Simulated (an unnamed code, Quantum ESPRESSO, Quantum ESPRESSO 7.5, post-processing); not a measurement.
**Ca(100), 5 layers: capacitance across a vacuum gap**

How does the Fermi level of Ca(100), 5 layers move as charge is added against a counter-electrode?

Method: plane-wave DFT, PBEsol, GBRV ultrasoft pseudopotentials (geometry by the unnamed code with PAW datasets; geometry under PBE), in Quantum ESPRESSO 7.5.

Experimental background.

“Anisotropic work function of elemental crystals” (2019, arxiv:1902.07811) quotes from earlier work for Ca (polycrystalline sample, no single face): work function, loosely compared (polycrystalline sample, no single face) 2.87 eV.

Report form: the programs' logs are mostly left out.

## Step 1: The starting structure

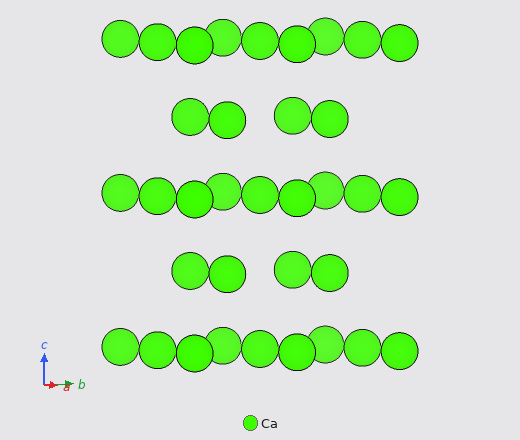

The cell as given, from the side, with the c axis up (calcium green). 2×2×1 cells are drawn. Some periodic images of atoms are drawn too.

The cell holds 5 atoms: 5 Ca. Cell: a = 3.946 Å, b = 3.946 Å, c = 26.160 Å, α = 90.0°, β = 90.0°, γ = 90.0°. It derives from Ca. Vacuum lies along c.

Structure file:

```cif
data_structure
_symmetry_space_group_name_H-M 'P 1'
_symmetry_Int_Tables_number 1
_cell_length_a 3.9457
_cell_length_b 3.9457
_cell_length_c 26.1600
_cell_angle_alpha 90.000
_cell_angle_beta 90.000
_cell_angle_gamma 90.000
_cell_volume 407.26
loop_
_atom_site_label
_atom_site_type_symbol
_atom_site_fract_x
_atom_site_fract_y
_atom_site_fract_z
_atom_site_occupancy
Ca1 Ca 0.00000 0.00000 0.28670 1
Ca2 Ca 0.50000 0.50000 0.39335 1
Ca3 Ca 0.00000 0.00000 0.50000 1
Ca4 Ca 0.50000 0.50000 0.60665 1
Ca5 Ca 0.00000 0.00000 0.71330 1
```

## Step 2: Relaxation with the unnamed code

The geometry comes first, from a plane-wave PAW code, so that the later runs on this slab share one structure.

input.yaml

```yaml
crystal:
  lattice:
    - [3.945655839, 0.0, 0.0]
    - [0.0, 3.945655839, 0.0]
    - [0.0, 0.0, 26.16]
  atoms:
    - { symbol: Ca, position: [0.0, 0.0, 0.2866972477] }
    - { symbol: Ca, position: [0.5, 0.5, 0.3933486239] }
    - { symbol: Ca, position: [0.0, 0.0, 0.5] }
    - { symbol: Ca, position: [0.5, 0.5, 0.6066513761] }
    - { symbol: Ca, position: [0.0, 0.0, 0.7133027523] }
kpoints:
  mp_grid: { grid: [8, 8, 1] }
hamiltonian:
  xc: pbe
scf:
  occupations: { method: fermi_dirac, width: 0.1 }
  convergence: { dr2_threshold: 1.0e-08 }
efield:
  axis: 3
  dipole_correction: true
  ramp_position: 0.97
  ramp_width: 0.04
relax:
  f_tol: 0.01
  constraints: [{ sites: [0, 1, 2] }]
output:
  write_potential: true
  write_density: true
  volumetric_format: npy
```

Launch:

```sh
> dft run input.yaml --threads 4 --pin off --max-ram 8192MiB --backend cpu --events-out ev --progress --plain --runs-dir out
```

Wall time 26 s (4 threads of Arm Neoverse N1, shared host); peak memory 0.72 GiB.

Step by step:

```tsv
step	energy less that of the first step (eV)	largest force component (eV/Å)
1	0.0000	0.1294
2	-0.0073	0.0755
3	-0.0108	0.0091
```

Forces are held to the 8 operations that the run works with; a distortion that breaks them can't arise in this run.

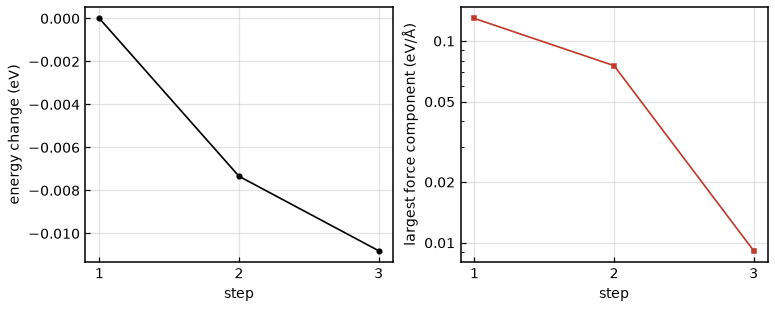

Energy and largest force along the relaxation.

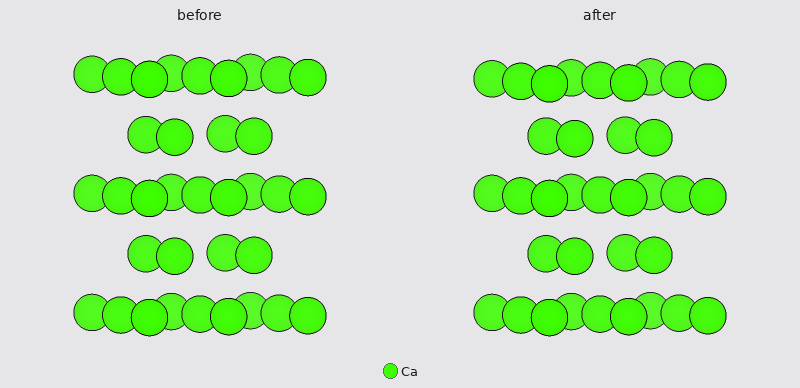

Before and after, at one scale.

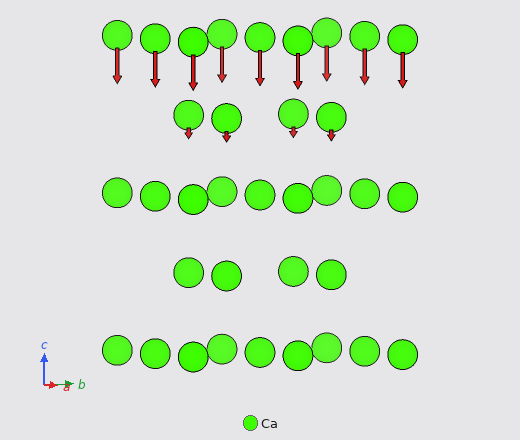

Displacements in the relaxation, exaggerated; the longest in the cell stands for 0.21 Å. 2×2×1 cells are drawn. Some periodic images of atoms are drawn too.

The atoms that moved most (Å):

```tsv
atom	dx	dy	dz	length
Ca5	0.000	0.000	-0.211	0.211
Ca4	0.000	0.000	-0.069	0.069
```

The relaxation lowers the energy by 2 meV an atom. Held were the atoms numbered 1, 2 and 3; the forces quoted are those on the free ones.

Numbers from this step:

```
free energy                     : -9083.5125 eV
energy at zero smearing         : -9083.4148 eV
smearing term TS                : 0.1953 eV
Fermi energy                    : 1.332 eV
symmetry operations             : 8
work function of the upper face : 2.766 eV
work function of the lower face : 2.789 eV
dipole along the normal         : 0.001888 e·Å
```

## Step 3: SCF with pw.x: charge -0.0467 e

ESM with bc3 puts vacuum below and a metal electrode at the cell's upper end, z = c/2, which holds the counter charge and sets the zero of potential. tot_charge counts missing electrons, so a negative value adds electrons. The energies and forces that the log prints for charged cells are not used here.

Level of this step: plane-wave DFT, PBEsol, GBRV ultrasoft pseudopotentials (Quantum ESPRESSO 7.5).

q0.in

```
&control
  prefix = 'q0'
  outdir = './out'
  pseudo_dir = './pseudo'
  calculation = 'scf'
  tprnfor = .true.
/
&system
  ibrav = 0
  nat = 5
  ntyp = 1
  ecutwfc = 40
  ecutrho = 200
  occupations = 'smearing'
  smearing = 'mv'
  degauss = 0.02
  assume_isolated = 'esm'
  esm_bc = 'bc3'
  tot_charge = -0.0467
/
&electrons
  conv_thr = 1e-08
  mixing_beta = 0.4
  electron_maxstep = 120
  mixing_mode = 'local-TF'
/
ATOMIC_SPECIES
  Ca  40.0780  ca_pbesol_v1.uspp.F.UPF
CELL_PARAMETERS angstrom
  3.94565583900000 0.00000000000000 0.00000000000000
  0.00000000000000 3.94565583900000 0.00000000000000
  0.00000000000000 0.00000000000000 26.16000000000000
ATOMIC_POSITIONS crystal
  Ca  0.000000000000 0.000000000000 -0.151932552594
  Ca  0.500000000000 0.500000000000 -0.045281176394
  Ca  0.000000000000 0.000000000000 0.061370199706
  Ca  0.500000000000 0.500000000000 0.165391754306
  Ca  -0.000000000000 0.000000000000 0.266611451677
K_POINTS automatic
  8 8 1 0 0 0
```

Launch:

```sh
> OMP_NUM_THREADS=1 mpirun -n 4 pw.x -nk 4 -in q0.in > q0.out
```

This step gave:

```
Fermi energy                                                   : -0.9485 eV
vacuum line at the lower end of the cell, over the Fermi level : 2.828 eV
slope of the potential above                                   : -0.5387 eV/Å
vacuum line at the upper end of the cell, over the Fermi level : 0.9495 eV
```

The potential energy, planar mean oscillates, so the rows of the table below give means over windows of 2.79 Å about each position, cut where the curve ends. Its maxima inside the range that stand out by 2 % of the span (Å: eV): -2.6: 0.892, 0.2: 0.821, 3.0: 0.626, 5.6: 0.490, 9.7: 2.47. Its minima: -4.0: -9.48, -1.2: -9.12, 1.6: -9.11, 4.3: -9.04, 7.0: -9.46.

Electrostatic potential energy of an electron; zero at the Fermi level. The potential energy, planar mean by z; means over each step:

```tsv
z (Å)	potential energy, planar mean (eV)
-11.62	2.83
-8.84	2.81
-6.05	1.65
-3.26	-3.29
-0.47	-3.13
2.32	-3.26
5.11	-3.44
7.90	-2.35
10.69	2.11
```

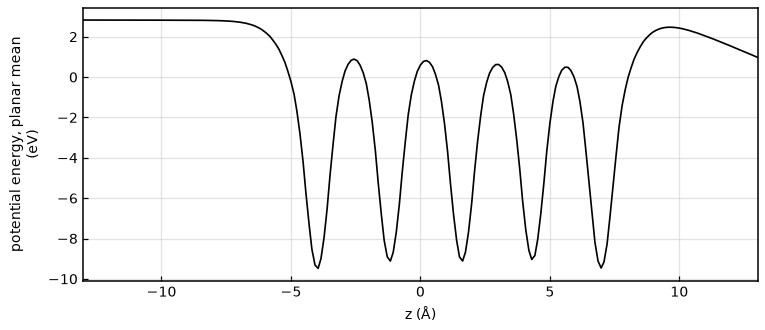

Potential energy, planar mean against z.

The run needed 50 iterations to bring the estimated error under 1e-08 Ry.

Inside the slab this potential holds the local part of the pseudopotentials, which can be repulsive at the nuclei; only its value in the vacuum has a meaning of its own.

Gauss's law asks for a slope of 180.95 q/A = -0.543 eV/Å in the gap; the run gives -0.539.

## Step 4: Ground state: charge -0.0234 e

The charge is stepped; where the run before has converged, its density is the start.

q1.in, as its differences from the input of step 3:

```diff
@@ -1,3 +1,3 @@
 &control
-  prefix = 'q0'
+  prefix = 'q1'
   outdir = './out'
@@ -18,3 +18,3 @@
   esm_bc = 'bc3'
-  tot_charge = -0.0467
+  tot_charge = -0.0234
 /
@@ -25,2 +25,3 @@
   mixing_mode = 'local-TF'
+  startingpot = 'file'
 /
```

Launch:

```sh
> cp -r out/q0.save out/q1.save
> OMP_NUM_THREADS=1 mpirun -n 4 pw.x -nk 4 -in q1.in > q1.out
```

Read from the output:

| Item | Value |
| --- | --- |
| Fermi energy | -1.831 eV |
| vacuum line at the lower end of the cell, over the Fermi level | 2.823 eV |
| slope of the potential above | -0.2700 eV/Å |
| vacuum line at the upper end of the cell, over the Fermi level | 1.832 eV |

The electrode's potential over the Fermi level goes from 0.950 to 1.832 eV, the far face's from 2.828 to 2.823 eV.

## Step 5: Self-consistent run

q2.in, as its differences from the input of step 4:

```diff
@@ -1,3 +1,3 @@
 &control
-  prefix = 'q1'
+  prefix = 'q2'
   outdir = './out'
@@ -18,3 +18,3 @@
   esm_bc = 'bc3'
-  tot_charge = -0.0234
+  tot_charge = 0.0
 /
```

Launch:

```sh
> cp -r out/q1.save out/q2.save
> OMP_NUM_THREADS=1 mpirun -n 4 pw.x -nk 4 -in q2.in > q2.out
```

This step gave:

| Quantity | Value |
| --- | --- |
| Fermi energy | -2.796 eV |
| vacuum line at the lower end of the cell, over the Fermi level | 2.814 eV |
| slope of the potential above | 0.001072 eV/Å |
| vacuum line at the upper end of the cell, over the Fermi level | 2.797 eV |

The run needed 42 iterations to bring the estimated error under 1e-08 Ry.

The electrode's potential over the Fermi level goes from 1.832 to 2.797 eV, the far face's from 2.823 to 2.814 eV.

## Step 6: Self-consistent run: charge 0.0234 e

q3.in, as its differences from the input of step 5:

```diff
@@ -1,3 +1,3 @@
 &control
-  prefix = 'q2'
+  prefix = 'q3'
   outdir = './out'
@@ -18,3 +18,3 @@
   esm_bc = 'bc3'
-  tot_charge = 0.0
+  tot_charge = 0.0234
 /
```

Launch:

```sh
> cp -r out/q2.save out/q3.save
> OMP_NUM_THREADS=1 mpirun -n 4 pw.x -nk 4 -in q3.in > q3.out
```

Read from the output:

- Fermi energy: -3.817 eV
- vacuum line at the lower end of the cell, over the Fermi level: 2.821 eV
- slope of the potential above: 0.2727 eV/Å
- vacuum line at the upper end of the cell, over the Fermi level: 3.817 eV

The electrode's potential over the Fermi level goes from 2.797 to 3.817 eV, the far face's from 2.814 to 2.821 eV.

## Step 7: Self-consistent run: charge 0.0467 e

q4.in, as its differences from the input of step 6:

```diff
@@ -1,3 +1,3 @@
 &control
-  prefix = 'q3'
+  prefix = 'q4'
   outdir = './out'
@@ -18,3 +18,3 @@
   esm_bc = 'bc3'
-  tot_charge = 0.0234
+  tot_charge = 0.0467
 /
```

Launch:

```sh
> cp -r out/q3.save out/q4.save
> OMP_NUM_THREADS=1 mpirun -n 4 pw.x -nk 4 -in q4.in > q4.out
```

This step gave:

| Quantity | Value |
| --- | --- |
| Fermi energy | -4.876 eV |
| vacuum line at the lower end of the cell, over the Fermi level | 2.822 eV |
| slope of the potential above | 0.5435 eV/Å |
| vacuum line at the upper end of the cell, over the Fermi level | 4.876 eV |

The electrode's potential over the Fermi level goes from 3.817 to 4.876 eV, the far face's from 2.821 to 2.822 eV.

## Step 8: Ground state: charge 0.0934 e

q5.in, as its differences from the input of step 7:

```diff
@@ -1,3 +1,3 @@
 &control
-  prefix = 'q4'
+  prefix = 'q5'
   outdir = './out'
@@ -18,3 +18,3 @@
   esm_bc = 'bc3'
-  tot_charge = 0.0467
+  tot_charge = 0.0934
 /
```

Launch:

```sh
> cp -r out/q4.save out/q5.save
> OMP_NUM_THREADS=1 mpirun -n 4 pw.x -nk 4 -in q5.in > q5.out
```

This step gave:

```
Fermi energy                                                   : -7.105 eV
vacuum line at the lower end of the cell, over the Fermi level : 2.821 eV
slope of the potential above                                   : 1.086 eV/Å
vacuum line at the upper end of the cell, over the Fermi level : 7.105 eV
```

The electrode's potential over the Fermi level goes from 4.876 to 7.105 eV, the far face's from 2.822 to 2.821 eV.

Gauss's law asks for a slope of 180.95 q/A = 1.086 eV/Å in the gap; the run gives 1.086.

Each curve counts from the Fermi level of its own run.

The potential energy (potential at -0.0467 e) oscillates, so the rows of the table below give means over windows of 2.79 Å about each position, cut where the curve ends. Its maxima inside the range that stand out by 2 % of the span (Å: eV): -2.6: 0.892, 0.2: 0.821, 3.0: 0.626, 5.6: 0.490, 9.7: 2.47. Its minima: -4.0: -9.48, -1.2: -9.12, 1.6: -9.11, 4.3: -9.04, 7.0: -9.46.

The runs together. The potential energy by z; means over each step:

```tsv
z (Å)	potential at -0.0467 e (eV)	potential at -0.0234 e (eV)	potential at 0 e (eV)	potential at 0.0234 e (eV)	potential at 0.0467 e (eV)	potential at 0.0934 e (eV)
-11.62	2.83	2.82	2.81	2.82	2.82	2.82
-8.84	2.81	2.81	2.81	2.81	2.81	2.81
-6.05	1.65	1.65	1.64	1.65	1.65	1.65
-3.26	-3.29	-3.29	-3.29	-3.29	-3.29	-3.29
-0.47	-3.13	-3.13	-3.13	-3.13	-3.13	-3.12
2.32	-3.26	-3.26	-3.26	-3.26	-3.26	-3.26
5.11	-3.44	-3.43	-3.43	-3.42	-3.42	-3.41
7.90	-2.35	-2.36	-2.37	-2.38	-2.38	-2.37
10.69	2.11	2.39	2.73	3.12	3.55	4.50
```

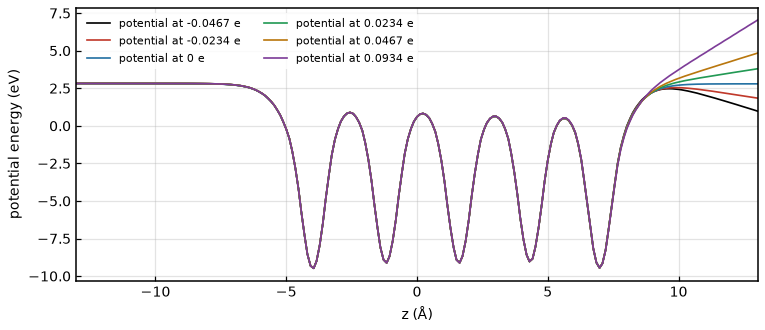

Potential energy against z.

## Step 9: Potential against charge, and the capacitance

This step gave:

* mean capacitance (straight-line fit): 2.331 μF/cm²
* effective gap ε₀/C: 3.798 Å

The electrode's potential less the Fermi level by charge of the slab:

```tsv
charge of the slab (1e13 e/cm²)	electrode's potential less the Fermi level (eV)
-3.00	0.950
-1.50	1.83
0.00	2.80
1.50	3.82
3.00	4.88
6.00	7.11
```

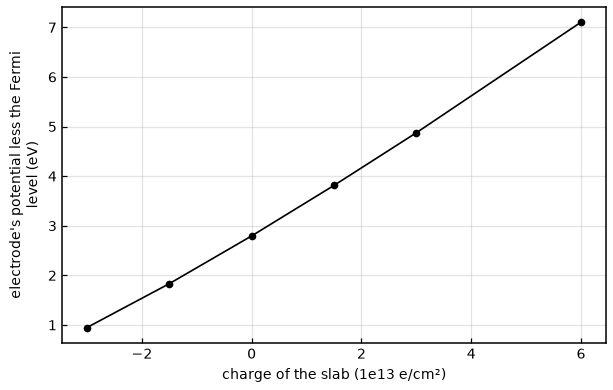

Electrode's potential less the Fermi level, plotted against charge of the slab.

Table of differential capacitance by charge of the slab:

```tsv
charge of the slab (1e13 e/cm²)	differential capacitance (μF/cm²)
-2.25	2.72
-0.75	2.50
0.75	2.36
2.25	2.26
4.50	2.16
```

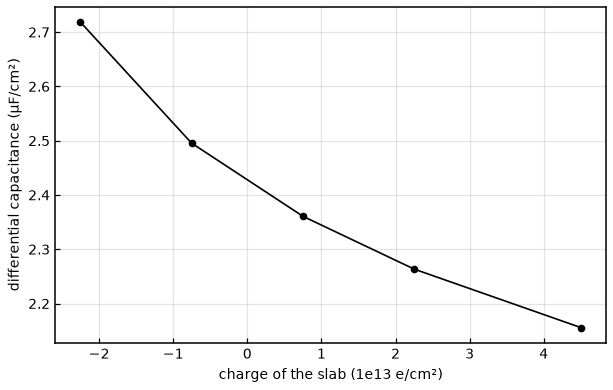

Differential capacitance against charge of the slab.

## Step 10: Ground state: constant Fermi level -5.5 eV

GC-SCF turns the question round: the Fermi level is set (gcscf_mu, against the electrode) and the charge is found.

mu0.in, as its differences from the input of step 8:

```diff
@@ -1,3 +1,3 @@
 &control
-  prefix = 'q5'
+  prefix = 'mu0'
   outdir = './out'
@@ -18,10 +18,14 @@
   esm_bc = 'bc3'
-  tot_charge = 0.0934
+  lgcscf = .true.
+  gcscf_mu = -5.5
+  gcscf_conv_thr = 0.001
 /
 &electrons
-  conv_thr = 1e-08
-  mixing_beta = 0.4
-  electron_maxstep = 120
-  mixing_mode = 'local-TF'
-  startingpot = 'file'
+  conv_thr = 1e-09
+  mixing_beta = 0.2
+  electron_maxstep = 160
+  mixing_mode = 'TF'
+  diagonalization = 'rmm-davidson'
+  diago_rmm_conv = .false.
+  diago_full_acc = .true.
 /
```

Launch:

```sh
> OMP_NUM_THREADS=1 mpirun -n 4 pw.x -nk 4 -in mu0.in > mu0.out
```

Read from the output:

```
Fermi energy                                                   : -5.500 eV
charge found by GC-SCF                                         : 0.06009 e
vacuum line at the lower end of the cell, over the Fermi level : 2.816 eV
slope of the potential above                                   : 0.6991 eV/Å
vacuum line at the upper end of the cell, over the Fermi level : 5.500 eV
```

The potential energy, planar mean oscillates, so the rows of the table below give means over windows of 2.79 Å about each position, cut where the curve ends. Its maxima inside the range that stand out by 2 % of the span (Å: eV): -2.6: 0.888, 0.2: 0.824, 3.0: 0.637, 5.7: 0.508. Its minima: -4.0: -9.48, -1.2: -9.12, 1.6: -9.12, 4.3: -9.02, 7.0: -9.45.

Electrostatic potential energy of an electron; zero at the Fermi level. Potential energy, planar mean against z; means over each step:

```tsv
z (Å)	potential energy, planar mean (eV)
-11.62	2.82
-8.84	2.81
-6.05	1.65
-3.26	-3.29
-0.47	-3.13
2.32	-3.26
5.11	-3.42
7.90	-2.38
10.69	3.81
```

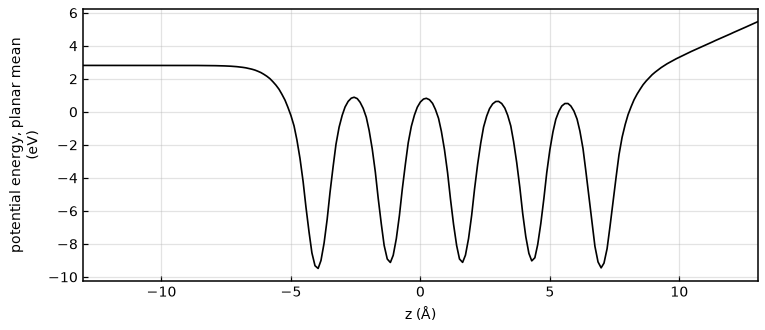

Potential energy, planar mean, plotted against z.

Gauss's law asks for a slope of 180.95 q/A = 0.698 eV/Å in the gap; the run gives 0.699.

## Step 11: SCF with pw.x: constant Fermi level -3.0 eV

mu1.in, as its differences from the input of step 10:

```diff
@@ -1,3 +1,3 @@
 &control
-  prefix = 'mu0'
+  prefix = 'mu1'
   outdir = './out'
@@ -19,3 +19,3 @@
   lgcscf = .true.
-  gcscf_mu = -5.5
+  gcscf_mu = -3.0
   gcscf_conv_thr = 0.001
```

Launch:

```sh
> OMP_NUM_THREADS=1 mpirun -n 4 pw.x -nk 4 -in mu1.in > mu1.out
```

Read from the output:

* Fermi energy: -3 eV
* charge found by GC-SCF: 0.004755 e
* vacuum line at the lower end of the cell, over the Fermi level: 2.828 eV
* slope of the potential above: 0.05625 eV/Å
* vacuum line at the upper end of the cell, over the Fermi level: 3.000 eV

Gauss's law asks for a slope of 180.95 q/A = 0.055 eV/Å in the gap; the run gives 0.056.

(Continued in part 2 of 2.)

[Logs are printed without paths, hosts, clocks, repeated set-up lines and the standing remarks that a program may print on its own settings, such as how far it seeks lower states.]

[Hosts, paths, dates, database ids (printed as entryN), source tags and the programs' standing remarks are cut or masked in the printed files.]

[Maps of the electrostatic potential energy from the unnamed code leave out the sawtooth potential of an applied field or a dipole correction, so their vacuum need not be flat; planar profiles and work functions include it.]
